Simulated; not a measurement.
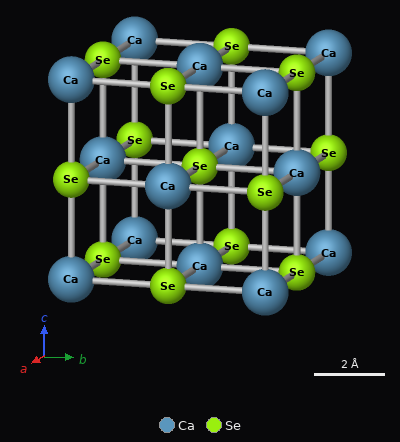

The structure (ball-and-stick view of the cell 4 times as large as that of the calculation, set on its symmetry axes, seen slightly off an axis). Near neighbours in the crystal (not all of them lie inside the picture): Ca has 6 Se at 2.96 Å; Se has 6 Ca at 2.96 Å.

**Run report: CaSe (charge −0.5), single-point calculation**

System: CaSe (Fm-3m, 2 atoms in the cell, total charge −0.5).
Method: DFT PBE, scalar-relativistic, plane waves, PAW, no spin polarisation.

The structure derives from an entry of the Crystallography Open Database.

Input:
```yaml
crystal:
  lattice:
    - [0.0, 2.956, 2.956]
    - [2.956, 0.0, 2.956]
    - [2.956, 2.956, 0.0]
  atoms:
    - { symbol: Ca, position: [0.0, 0.0, 0.0] }
    - { symbol: Se, position: [0.5, 0.5, 0.5] }
total_charge: -0.5
basis:
  ecutwfc: 420
  fft_grid_basis: typed
kpoints:
  mp_grid: { grid: [8, 8, 8] }
hamiltonian:
  xc: pbe
scf:
  occupations: { method: gaussian, width: 0.05 }
output:
  forces: true
  stress: true
  eigenvalues: true
  bader: true
  write_density: true
  volumetric_format: npy
```

Run as:
```bash
dft run input.yaml --threads 1 --pin off --max-ram 2560MiB --backend cpu --events-out ev --progress --plain --runs-dir out
```

Output:
```
Engine: dft, x86_64-unknown-linux-gnu
Pseudopotentials: kind: paw
Pseudopotential: Ca, paw, valence charge 10, recommended cutoff 420 eV (normal), Ca.paw
Pseudopotential: Se, paw, valence charge 16, recommended cutoff 420 eV (normal), Se.paw
Functional definition: PBE
  parameter kappa = 0.804
  parameter beta = 0.06672455060314922
  exchange = pbe_x(kappa = kappa, mu = beta*pi^2/3)
  correlation = pbe_c(beta = beta)
Crystal: 2 atoms, lattice volume = 51.659 Å³
Basis set: ecut = 420 eV, 965 PW (Γ), exchange–correlation on 60×60×60 points (8 copies of the dense FFT grid, shifted against one another)
Bands: 18, of which v1, the nominal top of the filled ones, is band 13 counted from 1 (12 counted from 0)
Symmetry: 48 space group operations
Space group: Fm-3m (ITA 225), of the structure as read, at distance tolerance 3.7e-5 Å
k-points: 29 of 512
Non-local potential: Ca, projectors of the file, l = 0: 3, l = 1: 2, l = 2: 2
Non-local potential: Se, projectors of the file, l = 0: 2, l = 1: 2, l = 2: 3, l = 3: 1
PAW form: soft (Blöchl's): semilocal exchange-correlation on the pseudo side does not see the compensation charge
PAW one-centre angular grid: Ca, 110 points (default); XC on 64 Gauss nodes
PAW one-centre angular grid: Se, 590 points (default); XC on 64 Gauss nodes
Initial density: superposition of atomic densities (neutral atoms scaled as one to the charged cell's electrons: chi_scale 0, normalization atom), corrected by the library's trained network
Initial wavefunctions: pseudopotential atomic-orbital guess
Functional: x = pbe(κ = 0.804, μ = 0.2195149727645171), c = pbe(β = 0.06672455060314922)
SCF iter   1: F=—  HF=-7285.841030 eV  |F-HF|=—  |Δ(HF+E_count)|=         —  Δρ=4.68e-2  dr2=1.68e0  ethr=1.77e-3  ⟨swp⟩=6.8  Hψ=2927  notcnv=0
preconditioner: auto → Kerker (q_TF=auto, 2.441 Å⁻¹)  [metal: Δε(μ)=0.029 eV  Ē_g=8.597 eV  σ=0.050 eV  W_gap=0.31  n_scr=14 (ndim 8)  ℏωp=15.1 eV  f_vac=0.000  D(μ)=1.52/eV (n_scr^D=14)]
SCF iter   2: F=—  HF=-7285.338428 eV  |F-HF|=—  |Δ(HF+E_count)|=   5.03e-1  Δρ=2.72e-2  dr2=5.32e-1  ethr=1.77e-3  ⟨swp⟩=3.0  Hψ=1139  notcnv=0  defer=16
SCF iter   3: F=—  HF=-7285.091711 eV  |F-HF|=—  |Δ(HF+E_count)|=   2.47e-1  Δρ=6.86e-3  dr2=3.30e-2  ethr=1.77e-3  ⟨swp⟩=3.0  Hψ=981  notcnv=0  defer=16
SCF iter   4: F=—  HF=-7285.075102 eV  |F-HF|=—  |Δ(HF+E_count)|=   1.66e-2  Δρ=2.41e-3  dr2=2.32e-3  ethr=1.25e-4  ⟨swp⟩=2.1  Hψ=1091  notcnv=0  defer=16
SCF iter   5: F=—  HF=-7285.076415 eV  |F-HF|=—  |Δ(HF+E_count)|=   1.31e-3  Δρ=6.15e-4  dr2=2.81e-4  ethr=8.74e-6  ⟨swp⟩=2.0  Hψ=688  notcnv=0  defer=16
SCF iter   6: F=—  HF=-7285.076541 eV  |F-HF|=—  |Δ(HF+E_count)|=   1.27e-4  Δρ=1.26e-4  dr2=1.19e-5  ethr=1.06e-6  ⟨swp⟩=2.0  Hψ=633  notcnv=0  defer=16
SCF iter   7: F=—  HF=-7285.076545 eV  |F-HF|=—  |Δ(HF+E_count)|=   4.04e-6  Δρ=2.97e-5  dr2=4.23e-7  ethr=4.50e-8  ⟨swp⟩=2.1  Hψ=658  notcnv=0  defer=16
SCF iter   8: F=-7285.076546 eV  HF=-7285.076546 eV  |F-HF|=1.54e-8  |Δ(HF+E_count)|=   3.61e-7  Δρ=8.57e-6  dr2=3.41e-8  ethr=3.77e-10  ⟨swp⟩=7.1  Hψ=2670  notcnv=0
SCF 1 converged in 8 iterations: F = -7285.076546 eV  dr2 = 3.41e-8
  greatest PAW one-centre occupation: 1.000 electrons in one spin orbital (limit 2), on the Se atom at site 1 (counted from 0), in its partial waves of l = 2
SCF converged after 8 iterations
Free energy (F): -7285.076546 eV
Harris-Foulkes:  -7285.076546 eV  (|F-HF|=1.54e-8)
Internal energy: -7285.074294 eV  (E = F + TS)
E sigma→0 (E₀):  -7285.075420 eV
Entropy (-TS):   -0.002252 eV (-1.126 meV/atom)
Fermi energy:    10.286127 eV
--- Per-component energies (eV) ---
  E_band       = -508.002083
  E_kinetic    = 405.868596
  E_local      = -3198.829831  (includes V_loc(G=0)·N_el)
  E_nonlocal   = -532.554534
  E_hartree    = 1469.654086
  E_xc         = -247.588956
  E_vxc        = -277.486882  (∫ρ·V_xc dr)
  E_paw        = -2769.188710  (= ΣΔE_a)
  E_vpaw       = 155.688233  (= ΣTr[D̂ρ^β])
  E_aug_tail   = -0.000591  (compensation charges beyond the density's cutoff)
  E_ewald      = -2412.434353
  E_smearing   = -0.002252  (= −TS)
  E_closure    = -0.000000  (closes the sum)
  E_deformation_potential = -7.408414  (in the stress; not in F)
  Σ components = -7285.076546   (vs F -7285.076546, Δ=0.00e0)
--- Forces (eV/Å), atoms counted from 1 ---
  atom   1  Ca    -0.00000000     0.00000000     0.00000000
  atom   2  Se     0.00000000    -0.00000000     0.00000000
  max |Σ_I F_I| component: 1.24e-29 eV/Å
--- Stress (GPa, compression-positive) ---
       -5.876432       0.000000       0.000000
       -0.000000      -5.876432      -0.000000
       -0.000000       0.000000      -5.876432
  P = ⅓ Tr σ = -5.8764 GPa (-58.764 kbar)
--- Band table (eV; the first three rows and the last of 29) ---
  k-point 0: bands = ["-39.0480", "-39.0480", "-39.0415", "-39.0415", "-39.0415", "-32.3627", "-13.3639", "-13.3639", "-13.3639", "-4.9622", "6.8595", "6.8595", "6.8595", "10.1107", "10.7251", "10.7251", "10.7251", "11.4167"]
  k-point 1: bands = ["-39.0480", "-39.0480", "-39.0415", "-39.0415", "-39.0415", "-32.3617", "-13.3830", "-13.3650", "-13.3650", "-4.8674", "6.0822", "6.6291", "6.6291", "10.5112", "10.9483", "10.9483", "11.1951", "11.8160"]
  k-point 2: bands = ["-39.0480", "-39.0480", "-39.0415", "-39.0414", "-39.0414", "-32.3591", "-13.4284", "-13.3679", "-13.3679", "-4.6270", "4.8369", "6.1807", "6.1807", "10.6148", "11.4974", "11.4974", "12.6160", "12.8097"]
  k-point 28: bands = ["-39.0482", "-39.0480", "-39.0414", "-39.0414", "-39.0413", "-32.3529", "-13.4269", "-13.4269", "-13.4075", "-4.2844", "4.8582", "4.8582", "5.1942", "11.3928", "11.3928", "12.3253", "12.9540", "13.2696"]
--- Bader charges: 2 sites ---
  site symbol  charge [e]  shift [e]
     0     Ca      1.2298     0.0002
     1     Se     -1.7298     0.0002
  estimated error of the sums over rays = 2.4e-4 e
```

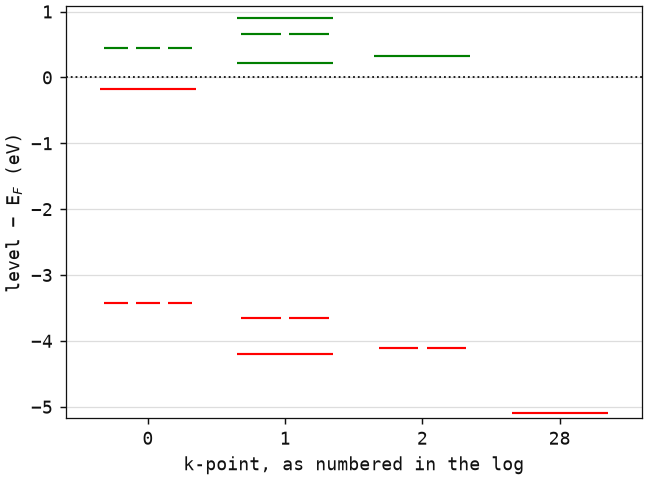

Kohn–Sham levels near the Fermi level (dotted) at the few k-points that the log prints; levels within 0.02 eV of each other stand side by side. The system is metallic on the full mesh.

Summary:

```csv
quantity,value
outcome,converged
space group (tolerance 0.01 Å),Fm-3m (225)
electrons treated,26.500
free energy,−7285.0765 eV
Fermi energy,10.286 eV
gap on the k-point mesh,none (metallic)
pressure,−5.88 GPa
largest force (length of the vector),under 0.001 eV/Å
hardware,"1 thread of AMD EPYC (Zen 5), 16 GiB of memory available, shared host"
wall time,6.2 s
peak memory,0.38 GiB
```
